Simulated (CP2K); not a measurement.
C

Input

```
&GLOBAL
  PROJECT c_scf
  RUN_TYPE ENERGY_FORCE
  PRINT_LEVEL LOW
&END GLOBAL
&FORCE_EVAL
  METHOD QS
  STRESS_TENSOR ANALYTICAL
  &DFT
    BASIS_SET_FILE_NAME BASIS_MOLOPT_UZH
    POTENTIAL_FILE_NAME POTENTIAL_UZH
    &MGRID
      CUTOFF 450
      REL_CUTOFF 60
      NGRIDS 4
    &END MGRID
    &QS
      METHOD GPW
      EPS_DEFAULT 1.0E-10
    &END QS
    &KPOINTS
      SCHEME MONKHORST-PACK 13 13 13
      GAMMA_CENTERED T
      SYMMETRY T
      SYMMETRY_BACKEND SPGLIB
    &END KPOINTS
    &SCF
      SCF_GUESS ATOMIC
      EPS_SCF 1.0E-6
      MAX_SCF 100
      ADDED_MOS 10
      CHOLESKY OFF
      EPS_EIGVAL 1.0E-7
      &DIAGONALIZATION ON
        ALGORITHM STANDARD
      &END DIAGONALIZATION
      &MIXING ON
        METHOD BROYDEN_MIXING
        ALPHA 0.4
        BETA 1.5
        NBUFFER 8
      &END MIXING
      &SMEAR ON
        METHOD FERMI_DIRAC
        ELECTRONIC_TEMPERATURE [K] 580.226
      &END SMEAR
    &END SCF
    &XC
      &XC_FUNCTIONAL
        &GGA_X_PBE_SOL
        &END GGA_X_PBE_SOL
        &GGA_C_PBE_SOL
        &END GGA_C_PBE_SOL
      &END XC_FUNCTIONAL
    &END XC
    &PRINT
      &KPOINTS ON
      &END KPOINTS
      &MULLIKEN ON
      &END MULLIKEN
      &MO ON
        ENERGIES T
        OCCUPATION_NUMBERS T
        &EACH
          QS_SCF 0
        &END EACH
        ADD_LAST NUMERIC
      &END MO
      &LOWDIN ON
      &END LOWDIN
      &HIRSHFELD ON
        SHAPE_FUNCTION DENSITY
      &END HIRSHFELD
      &E_DENSITY_CUBE ON
        STRIDE 1
      &END E_DENSITY_CUBE
      &V_HARTREE_CUBE ON
        STRIDE 1
      &END V_HARTREE_CUBE
      &ELF_CUBE ON
        STRIDE 1
      &END ELF_CUBE
    &END PRINT
  &END DFT
  &SUBSYS
    &CELL
      A 2.5220660407 0.0000000000 0.0000000000
      B 1.2610330204 2.1841732613 0.0000000000
      C 1.2610330204 0.7280577538 2.0592582991
      PERIODIC XYZ
    &END CELL
    &COORD
      C   3.7830990611 2.1841732613 1.5444437243
      C   2.5220660407 1.4561155075 1.0296291496
    &END COORD
    &KIND C
      BASIS_SET TZVP-MOLOPT-PBE-GTH-q4
      POTENTIAL GTH-PBE-q4
    &END KIND
    &PRINT
      &ATOMIC_COORDINATES ON
      &END ATOMIC_COORDINATES
      &CELL ON
      &END CELL
    &END PRINT
  &END SUBSYS
  &PRINT
    &FORCES ON
    &END FORCES
    &STRESS_TENSOR ON
    &END STRESS_TENSOR
  &END PRINT
&END FORCE_EVAL
```

Launched as:

```sh
OMP_NUM_THREADS=1 cp2k.psmp -i c_scf.inp -o c_scf.out
```

Below, planes, directions and counts refer to the conventional cell (a = 3.57 Å, b = 3.57 Å, c = 3.57 Å, α = 90.00°, β = 90.00°, γ = 90.00°).

Space group Fd-3m.

These are results of CP2K 2026.2, Kohn-Sham DFT of a periodic cell, PBEsol, GTH-PBE with UZH-TZVP basis, not measurements.

In a pseudopotential calculation such maps are meaningful between the atoms, not at the nuclei.

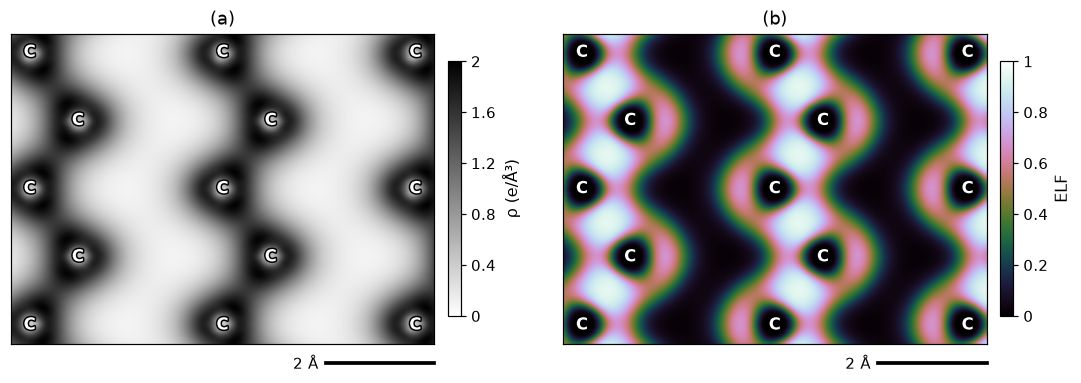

Figure 1. (a) valence pseudo-density; (b) electron localisation function on the (011̄) plane of the conventional cell.

> Read the bonding off the picture.

Atoms in the plane: C.
C–C (1.54 Å): the density is about 1.6 e/Å³ at the midpoint; the ELF peaks at about 0.95 between the atoms, as expected for a covalent bond.
Between the atoms the lowest density in this plane is 0.09 e/Å³.

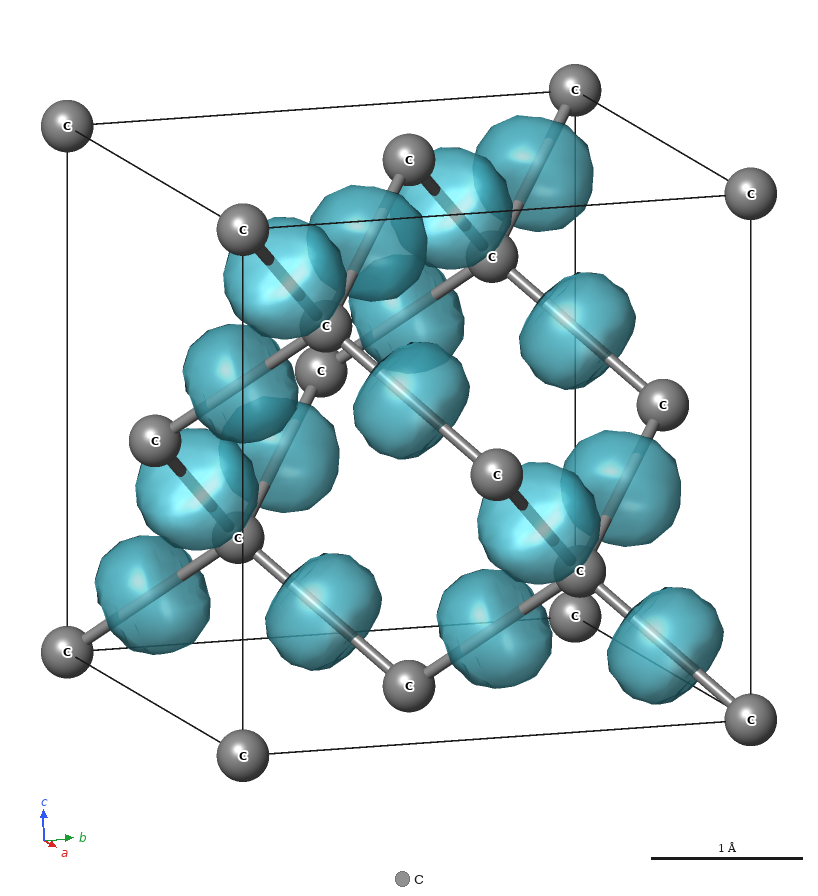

Figure 2. Isosurface of the ELF at 0.8 (cyan), seen slightly off an axis. Core shells and regions of very low density are left out. Sticks mark near contacts.

> Where are the electrons localised?

The surface consists of 16 regions between bonded C–C atoms (shared pairs), counted in one cell of 8 atoms. Regions shared between cells count once.

> Metal or insulator at this level of theory?

It is gapped, with a Kohn–Sham gap of 4.4 eV on the k-point mesh (the band edges may lie off the mesh, which would make the gap smaller).

The PBEsol single point behind this (2 atoms in its input) took 74 s (wall time) on one thread of Arm Neoverse V2. The host was shared, so the time is rough.
